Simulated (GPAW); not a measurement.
Consider NaScSe2 (R-3m).

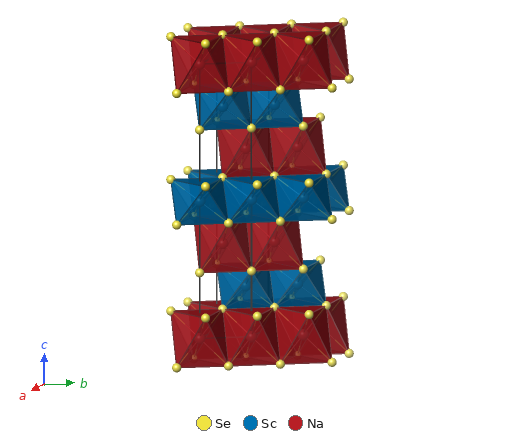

The structure (selenium yellow, scandium blue, sodium red). 1×2×1 conventional cells are drawn. Some periodic images of atoms are drawn too.

```cif
data_structure
_symmetry_space_group_name_H-M 'P 1'
_symmetry_Int_Tables_number 1
_cell_length_a 7.2641
_cell_length_b 7.2641
_cell_length_c 7.2641
_cell_angle_alpha 31.300
_cell_angle_beta 31.300
_cell_angle_gamma 31.300
_cell_volume 91.82
loop_
_atom_site_label
_atom_site_type_symbol
_atom_site_fract_x
_atom_site_fract_y
_atom_site_fract_z
_atom_site_occupancy
Se1 Se 0.76042 0.76042 0.76042 1
Se2 Se 0.23958 0.23958 0.23958 1
Sc3 Sc 0.50000 0.50000 0.50000 1
Na4 Na 0.00000 0.00000 0.00000 1
```

Absorber: atom 1, with 3 Sc at 2.72 Å and 3 Na at 2.98 Å (distorted octahedral, site symmetry 3m). Method: GPAW, PBE, full core hole (charged cell), 12-atom cell with 6.8 Å between holes, 3×3×2 k points, dipole transitions, Gaussian full width 2.33 eV up to 4 eV, rising linearly to 3.5 eV at 25 eV.

**Question.** Predict the near-edge structure at the Se K edge.

Main maxima up to 30 eV above the zero (height): 2.2 eV (0.82), 7.4 eV (1.54), 17.0 eV (0.96) and 20.8 eV (0.99). A K edge sees empty p states; the first features are Se p mixed into the empty d states of the Sc neighbours, and the broad ones above probably into the cations' higher empty bands. 

The Se K spectrum (energy from the lowest empty level; intensity scaled to a mean of 1 over the first 20 eV; polarised curves are means over the symmetry-equivalent atoms):

| E (eV) | isotropic | ε ⊥ c | ε ∥ c |
| --- | --- | --- | --- |
| -2.0 | 0.01 | 0.01 | 0.01 |
| -0.5 | 0.17 | 0.17 | 0.17 |
| 1.0 | 0.64 | 0.69 | 0.53 |
| 2.5 | 0.81 | 0.83 | 0.75 |
| 4.0 | 0.89 | 0.76 | 1.16 |
| 5.5 | 1.32 | 1.27 | 1.42 |
| 7.0 | 1.53 | 1.69 | 1.20 |
| 8.5 | 1.40 | 1.50 | 1.21 |
| 10.0 | 1.03 | 1.01 | 1.07 |
| 11.5 | 0.91 | 0.86 | 1.00 |
| 13.0 | 0.89 | 0.80 | 1.06 |
| 14.5 | 0.84 | 0.75 | 1.01 |
| 16.0 | 0.93 | 0.91 | 0.98 |
| 17.5 | 0.96 | 1.01 | 0.86 |
| 19.0 | 0.94 | 0.96 | 0.91 |
| 20.5 | 0.99 | 1.00 | 0.95 |
| 22.0 | 0.95 | 0.98 | 0.89 |
| 23.5 | 0.94 | 0.95 | 0.92 |
| 25.0 | 0.99 | 0.99 | 0.98 |
| 26.5 | 1.02 | 1.03 | 1.01 |
| 28.0 | 1.08 | 1.13 | 0.98 |
| 29.5 | 1.09 | 1.16 | 0.96 |
| 31.0 | 1.09 | 1.09 | 1.09 |

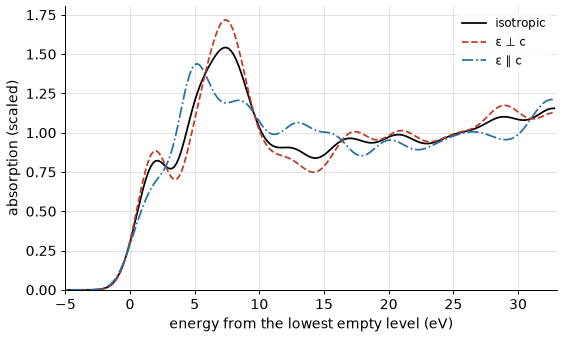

The Se K edge.

The script folds with a Gaussian, whereas the core hole's own line is a Lorentzian, so the onset is too steep and the first peak too high. The mesh is coarse (0.46 Å⁻¹ between points), so small maxima may be mesh ripples. Lifetime broadening is put in by hand, and intensities beyond about 20 eV depend on it and on the partial waves. The structure is a published determination, not relaxed.

What the underlying runs cost (GPAW, PBE, NaScSe2, cutoff 500 eV), all on 4 MPI ranks of Intel Xeon Platinum 8488C (Sapphire Rapids), shared host:

| run | atoms | k-mesh | spectrum's k-mesh | empty bands | core hole | wall time |
| --- | --- | --- | --- | --- | --- | --- |
| SCF | 4 | 7×7×7 | – | – | – | 48 s |
| core-level spectrum | 12 | 3×3×2 | 3×3×2 | 181 | FCH | 99 s |

[Banner, clock and machine lines of the logs are left out without a mark of their own.]

[Logs are printed without paths, hosts, clocks, repeated set-up lines and the standing remarks that a program may print on its own settings, such as how far it seeks lower states.]

[Hosts, paths, dates, database ids (printed as entryN), source tags and the programs' standing remarks are cut or masked in the printed files.]

[Lists of maxima count a maximum above −3 eV only where it reaches 4 % of the highest in the window and stands out from its surroundings by 2 % of it (1.5 % where it reaches 55 %); shoulders and weaker maxima are passed over, and of the rest the first, up to two pre-edge ones and the few strongest are named.]
